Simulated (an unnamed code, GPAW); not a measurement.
# Energy-loss spectra of ZnBr2 (model structure) at finite momentum

What would EELS show for ZnBr2 (model structure) at finite q? The cell was made here by substitution or stacking, whether or not such a phase is known. The cell is first relaxed with the unnamed code.

Calculated with GPAW 26.7.0; DFT, PBE, plane-wave PAW (GPAW data sets), scalar-relativistic, RPA, finite momentum transfer.

## (1) The structure

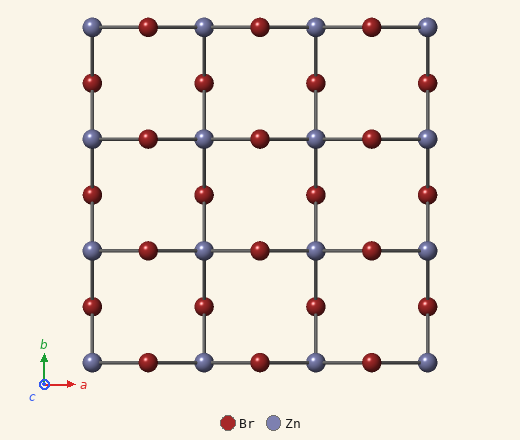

Start, viewed from above; bromine red, zinc blue. 3×3×1 cells are drawn. Some periodic images of atoms are drawn too.

The cell holds 3 atoms: 2 Br and 1 Zn. Cell: a = 4.068 Å, b = 4.068 Å, c = 29.665 Å, α = 90.0°, β = 90.0°, γ = 90.0°. All Cl replaced by Br in a single layer of ZnCl2. Vacuum lies along c. The height across the vacuum is the one that the program set for its solve, not the one typed.

## (2) Relaxation

The structure was built or cut out here, so it is relaxed before any spectrum is computed.

This step: DFT, PBE, plane-wave PAW, default files, scalar-relativistic, relaxation (unnamed code).

Input file input.yaml:

```yaml
crystal:
  lattice:
    - [4.06773006, 0.0, 0.0]
    - [0.0, 4.06773006, 0.0]
    - [0.0, 0.0, 18.6675]
  atoms:
    - { symbol: Br, position: [0.5, 0.0, 0.57854864] }
    - { symbol: Br, position: [0.0, 0.5, 0.42145136] }
    - { symbol: Zn, position: [0.0, 0.0, 0.5] }
  periodic: [true, true, false]
kpoints:
  mp_grid: { grid: [6, 6, 1] }
scf:
  occupations: { method: fermi_dirac, width: 0.05 }
hamiltonian:
  xc: pbe
output:
  forces: true
  stress: true
relax:
  f_tol: 0.02
  max_steps: 50
  cell: {}
```

The run is started by

```
$ dft run input.yaml --threads 1 --pin off --max-ram 4096MiB --backend cpu --events-out ev --progress --plain --runs-dir out
```

Numbers of over 12 decimals in the logs are rounded to 6 here.

The program printed:

```text
[...]
--- Relaxed structure (5 steps of the walk, 5 accepted, 1 SCFs on fresh bases) ---
  F+E_penalty+E_count = -8888.09422023 eV   max|allowed force component| = 2.937e-4 eV/Å   (the final SCF, on the basis selected at the relaxed cell)
  cell:  # Å, volume = 454.0044 Å³
    - [3.912066, 0, 0]
    - [0, 3.912066, 0.0]
    - [0, 0.0, 29.665227]
  atoms:
    - { symbol: Br, position: [0.5, 0, 0.364574] }
    - { symbol: Br, position: [0, 0.5, 0.264698] }
    - { symbol: Zn, position: [0, 0, 0.314636] }
[key lines of the parts left out:]
SCF converged after 7 iterations
Free energy (F): -8888.094220 eV
Fermi energy:    -5.236292 eV
P = ½ c Tr σ = -0.0005 N/m
```

Run time: 42 s. Hardware: 1 thread of Arm Neoverse V1, shared host; peak memory 0.5 GiB.

With the open boundary the program solves in a cell lengthened to 29.7 Å along the normal; volumes below are of that cell.

The steps of the relaxation:

```csv
step,energy less that of the first step (eV),largest force component (eV/Å),volume (Å³)
1,0.0000,0.2797,490.85
2,-0.0312,0.0126,480.83
3,-0.0440,0.0810,468.06
4,-0.0509,0.0274,453.66
5,-0.0511,0.0003,454.00
6*,-0.0495,0.0003,454.00
```

Relaxation steps marked * repeat the geometry before them on a plane-wave basis chosen anew for their cell, so energy and pressure can jump there.

Forces are held to the 8 operations that the run works with; a distortion that breaks them can't arise in this run.

```csv
cell as run,before,after,change
a (Å),4.068,3.912,-3.8 %
b (Å),4.068,3.912,-3.8 %
```

The atoms that moved most (Å, along periodic axes as changes of fractional coordinates times the final cell, across vacuum about the mean position):

```csv
atom,dx,dy,dz,length
Br1,0.000,0.000,0.015,0.015
Br2,0.000,0.000,-0.015,0.015
```

The relaxed structure:

```cif
data_structure
_symmetry_space_group_name_H-M 'P 1'
_symmetry_Int_Tables_number 1
_cell_length_a 3.9121
_cell_length_b 3.9121
_cell_length_c 29.6652
_cell_angle_alpha 90.000
_cell_angle_beta 90.000
_cell_angle_gamma 90.000
_cell_volume 454.00
loop_
_atom_site_label
_atom_site_type_symbol
_atom_site_fract_x
_atom_site_fract_y
_atom_site_fract_z
_atom_site_occupancy
Br1 Br 0.50000 0.00000 0.36457 1
Br2 Br 0.00000 0.50000 0.26470 1
Zn3 Zn 0.00000 0.00000 0.31464 1
```

The relaxation ends with a largest force component of 2.9e-4 eV/Å.

## (3) Ground state

First the ground state: is it a metal or has it a gap?

This step: DFT, PBE, plane-wave PAW (GPAW data sets), scalar-relativistic, ground state (GPAW 26.7.0).

The cell differs from the one that the last finished run ended in (c 29.665 → 18.668 Å).

Input file gs.py:

```python
from ase import Atoms
from ase.dft.bandgap import bandgap
from gpaw import GPAW, PW, FermiDirac

atoms = Atoms(['Br', 'Br', 'Zn'],
              cell=[[3.912066330800, 0.000000000000, 0.000000000000],
                    [0.000000000000, 3.912066330800, 0.000000000000],
                    [0.000000000000, 0.000000000000, 18.667500000000]],
              scaled_positions=[[0.500000000000, 0.000000000000, 0.579358906300],
                                [1.000000000000, 0.500000000000, 0.420641093700],
                                [0.000000000000, 1.000000000000, 0.500000000000]],
              pbc=[True, True, False])
atoms.calc = GPAW(mode=PW(500), xc='PBE', kpts={'size': (6, 6, 1), 'gamma': True},
                  occupations=FermiDirac(0.05), maxiter=150, txt='gs.txt')
print('energy (eV)', atoms.get_potential_energy())
print('Fermi level (eV)', atoms.calc.get_fermi_level())
print('valence electrons', atoms.calc.get_number_of_electrons())
print('gap (eV)', bandgap(atoms.calc, output=None)[0])
print('direct gap (eV)', bandgap(atoms.calc, direct=True, output=None)[0])
atoms.calc.write('gs.gpw')
```

The run is started by

```
$ OMP_NUM_THREADS=1 python gs.py
```

The program printed:

```text
__  _  _
 | _ |_)|_||  |
 |__||  | ||/\| - 26.7.0

Versions:
  Python: 3.12.14
  ASE:    3.29.0
  Numpy:  2.5.5
  Scipy:  1.18.1
  Libxc:  7.0.0

Input parameters:
  mode=PW(ecut=500.0),
  kpts=MonkhorstPack(size=(6, 6, 1), gamma=True),
  maxiter=150,
  occupations=Occupations(name='fermi-dirac', width=0.05, fixmagmom=False),
  xc=XC(name='PBE')

Diagonalizing LCAO Hamiltonian
Converting LCAO to pw mode
   .---------.
[...]
|         15 |         1.936 |     0.000 |
|         16 |         2.013 |     0.000 |

Gap: 3.382 eV
Transition (v -> c):
  (s=0, k=6, n=12, [0.50, 0.00, 0.00]) -> (s=0, k=0, n=13, [0.00, 0.00, 0.00])
Direct/indirect transitions are different
Direct gap: 3.434 eV
Transition at: (s=0, k=0, n=12, [0.00, 0.00, 0.00])
vacuum-level: 2.307  # V

--- standard output ---
energy (eV) -7.122380
Fermi level (eV) -2.763434
valence electrons 26.0
gap (eV) 3.381758
direct gap (eV) 3.434230
[key lines of the parts left out:]
Converged in 10 steps
Free energy:      -7.122380
dipole moment: (-22.884205, -22.884205, -0.000029)  # |e|*Ang
```

Numbers from this step:

- energy: -7.122 eV
- Fermi energy: -2.763 eV
- gap on the k-mesh: 3.382 eV
- direct gap on the mesh: 3.434 eV
- electrons: 26

There is a gap, 3.38 eV on this mesh (points off the mesh can give less).

## (4) Bands for the response

The response needs many more empty bands than the density does.

This step: DFT, PBE, plane-wave PAW (GPAW data sets), scalar-relativistic, bands at fixed density (GPAW 26.7.0).

Input file nscf.py:

```python
from ase.dft.bandgap import bandgap
from gpaw import GPAW, FermiDirac

calc = GPAW('gs.gpw').fixed_density(kpts={'size': (14, 14, 1), 'gamma': True}, nbands=62, convergence={'bands': 56},
                                    occupations=FermiDirac(0.001), txt='nscf.txt')
print('gap (eV)', bandgap(calc, output=None)[0])
print('direct gap (eV)', bandgap(calc, direct=True, output=None)[0])
print('top band over the Fermi level (eV)', min(calc.get_eigenvalues(kpt=k)[55] for k in range(len(calc.get_ibz_k_points()))) - calc.get_fermi_level())
calc.write('full.gpw', mode='all')
```

The run is started by

```
$ OMP_NUM_THREADS=1 python nscf.py
```

The program printed:

```text
Diagonalizing LCAO Hamiltonian
Converting LCAO to pw mode
convergence criteria:
- Maximum integral of absolute [eigenst]ate change: 4e-08 eV^2 / valence electron
maximum number of iterations: 150

SCF iterations
|iter     |      energy | eigst |  dens |
|iter:   1||             | +3.81 |       |
|iter:   2||             | +2.53 |       |
|iter:   3||             | +1.97 |       |
[...]
|iter:  13||             | -5.75 |       |
|iter:  14||             | -6.60 |       |
|iter:  15||             | -7.44c|       |
SCF steps: 15
  __  _  _
 | _ |_)|_||  |
 |__||  | ||/\| - 26.7.0

Versions:
  Python: 3.12.14
  ASE:    3.29.0
  Numpy:  2.5.5
  Scipy:  1.18.1
  Libxc:  7.0.0

Input parameters:
  mode=PW(ecut=500.0),
  convergence={'bands': 56},
  gpts=array([21, 21, 98]),
  kpts=MonkhorstPack(size=(14, 14, 1), gamma=True),
  maxiter=150,
  nbands=62,
  occupations=Occupations(name='fermi-dirac', width=0.001, fixmagmom=False),
  parallel={},
  xc=XC(name='PBE')

--- standard output ---
gap (eV) 3.381758
direct gap (eV) 3.434230
top band over the Fermi level (eV) 17.241490
```

## (5) Loss at finite momentum

The inverse dielectric function at finite momentum is what electrons and inelastic X-rays measure.

This step: DFT, PBE, plane-wave PAW (GPAW data sets), scalar-relativistic, RPA, finite momentum transfer (GPAW 26.7.0).

Input file eels.py:

```python
import numpy as np
from gpaw.response.df import DielectricFunction

df = DielectricFunction('full.gpw', frequencies={'type': 'nonlinear', 'domega0': 0.03, 'omega2': 8},
                        ecut=60,
                        eta=0.15,
                        nbands=56,
                        truncation='2D',
                        txt='df.txt')
for i, q_c in enumerate([[0.0714285714, 0.0000000000, 0.0000000000], [0.2857142857, 0.0000000000, 0.0000000000], [0.5000000000, 0.0000000000, 0.0000000000]]):
    df.get_eels_spectrum(xc='RPA', q_c=np.array(q_c), filename=f'eels_{i}.csv')
```

The run is started by

```
$ OMP_NUM_THREADS=1 python eels.py
```

The program printed:

```text
Using integrator: PointIntegrator
NonLinearFrequencyDescriptor(from 0.000 to 34.562 eV, 414 points)
Nonperiodic BCs:  [False False  True]
Using integrator: PointIntegrator
NonLinearFrequencyDescriptor(from 0.000 to 34.562 eV, 414 points)
Nonperiodic BCs:  [False False  True]

Calculating chi0 body with:
    Ground state adapter containing:
    Number of spins: 1
    Number of kpoints: 196
    Number of irreducible kpoints: 36
    Number of completely occupied states: 13
    Number of partially occupied states: 13

    Linear response parametrization:
    q_c: [0.0714285714, 0.0, 0.0]
    Number of frequency points: 414
    Planewave cutoff: 60.0
    Number of bands: 56
    Number of planewaves: 317
    Broadening (eta): 0.15

Integrating chi0 body.

Symmetries of q_c:
    Direct symmetries (Uq -> q): 2
    Indirect symmetries (TUq -> q): 2
In total 4 allowed symmetries.

112 groups of equivalent kpoints. 42.857143% reduction.

Integral kind: spectral function
```

Numbers from this step:

* centre of weight of the strongest loss peak in the window: 11.38 eV

The loss function −Im 1/ε(q,E) has structure finer than the step of the table below, so its rows give means over 1 eV, whole bins alone (the curve runs from 0 to 17.2 eV). Peaks (eV: height): q = 0.11 Å⁻¹ 5.8: 0.383, 7.8: 0.531, 10.8: 0.836; q = 0.46 Å⁻¹ 8.0: 0.228, 13.9: 0.408; q = 0.80 Å⁻¹ 7.8: 0.146, 14.9: 0.243.

The momentum lies along (1.00, 0.00, 0.00); shown as far as the bands summed reach, 17 eV; for a sheet the height is as the program scales it. Loss function −Im 1/ε(q,E) against energy loss; means over each step:

```csv
energy loss (eV),q = 0.11 Å⁻¹,q = 0.46 Å⁻¹,q = 0.80 Å⁻¹
1,0.00194,6.5e-4,4.1e-4
2,0.00481,0.00146,9.2e-4
3,0.0169,0.00296,0.00175
4,0.0906,0.0149,0.00579
5,0.193,0.0466,0.0287
6,0.288,0.0693,0.0447
7,0.350,0.127,0.0752
8,0.469,0.197,0.130
9,0.469,0.173,0.120
10,0.607,0.201,0.136
11,0.766,0.250,0.147
12,0.627,0.307,0.169
13,0.615,0.337,0.197
14,0.520,0.389,0.219
15,0.381,0.382,0.231
16,0.302,0.340,0.224
```

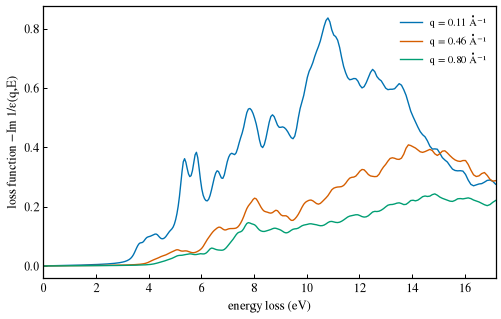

Loss function −Im 1/ε(q,E) against energy loss.

## (6) What came out

```
centre of weight of the strongest loss peak in the window (loss at finite momentum, q = 0.12 per Å) : 11.4 eV
```

At q = 0.11 Å⁻¹ the loss function has distinct maxima near 7.8 eV, 8.7 eV, 10.8 eV and 12.5 eV. Heights and fine structure depend on the k-mesh and the broadening typed. The window ends at 17 eV, and stronger loss can lie above it. Excitons are missing, and the PBE gap sets the onset of loss too low as a rule. Besides steps told in other documents, this task had 1 run with a known fault of program or setting; those not told in a step above aren't shown.

[Machine, clock and banner lines and Python warnings are left out of the logs.]

[Logs are printed without paths, hosts, clocks, repeated set-up lines and the standing remarks that a program may print on its own settings, such as how far it seeks lower states.]

[Hosts, paths, dates, database ids (printed as entryN), source tags and the programs' standing remarks are cut or masked in the printed files.]
